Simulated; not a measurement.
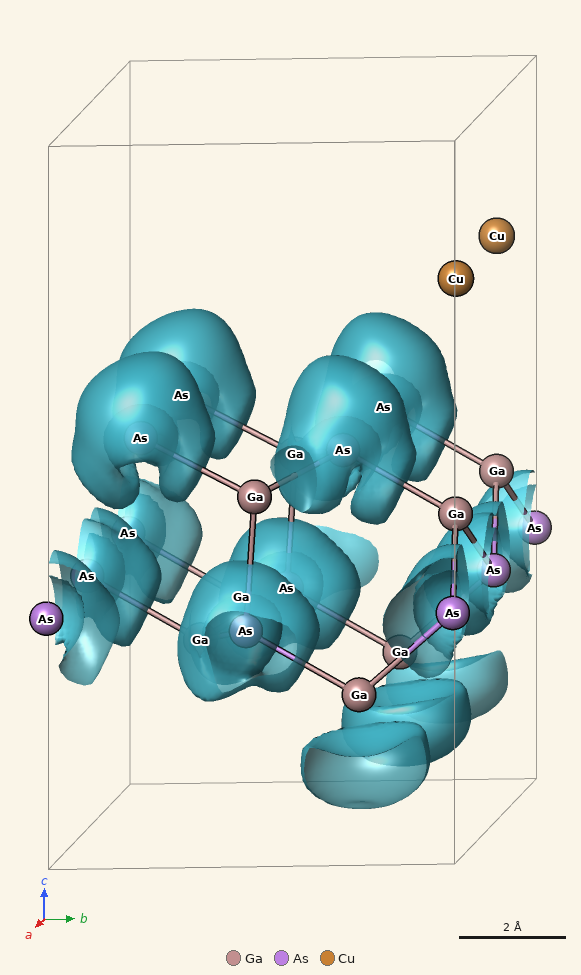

Figure. Ga4CuAs4 (slab). Isosurface of the ELF at 0.6 (cyan), seen slightly off an axis. Core shells and regions of very low density are left out. Sticks mark near contacts.

A point of a scan over the structure, not its minimum; not relaxed (largest force 0.9 eV/Å); PAW files of the earlier set (soft_1); spin-polarised.

These are results of an electronic-structure code, DFT PBE+D3(BJ), scalar-relativistic, plane waves, PAW, not measurements.

Core electrons are frozen (PAW), and the valence fields are smoothed inside the atomic spheres.

```
CELL_PARAMETERS angstrom
3.99998 0.00000 0.00000
-1.99999 7.45248 0.00000
0.00000 0.00000 22.20048
ATOMIC_POSITIONS crystal
Ga 0.87599 0.75198 0.18018
Ga 0.14400 0.28799 0.20320
As 0.72948 0.45897 0.23181
As 0.99749 0.99498 0.25484
Ga 0.47491 0.94928 0.32202
Ga 0.74125 0.48136 0.34908
As 0.32946 0.65768 0.37373
As 0.59644 0.18700 0.39641
Cu 0.34644 0.93700 0.52253
```

> Identify the bonds, lone pairs and shells in this picture.

The ELF exceeds this value in four regions on As in which the atom's valence shell and bonds are merged and one lobe on Ga, pointing away from the bonds (lone pairs), counted in one cell of 9 atoms. Counts are for one cell; the picture repeats the cell along the surface. Along the contacts the grid gives the following. Ga–As (2.42 Å): the ELF peaks at about 0.75 between the atoms. Cu–As (3.40 Å): the ELF peaks at about 0.80 in the valence shell of As, 1.1 Å from its nucleus, and drops to about 0.10 between the two atoms.

> Does the calculation make it a metal, or give it a gap?

It is metallic or semimetallic at this level of theory: no gap opens.

The PBE+D3(BJ) single point behind this (9 atoms in its input) took 2.4 min (wall time) on 4 threads of Arm Neoverse V1, with a peak memory of 2.1 GiB. The command was `dft run input.yaml --threads 4 --pin off --max-ram 12288MiB --backend cpu --events-out ev --progress --plain --runs-dir out`. The host was shared, and the program was a development build.
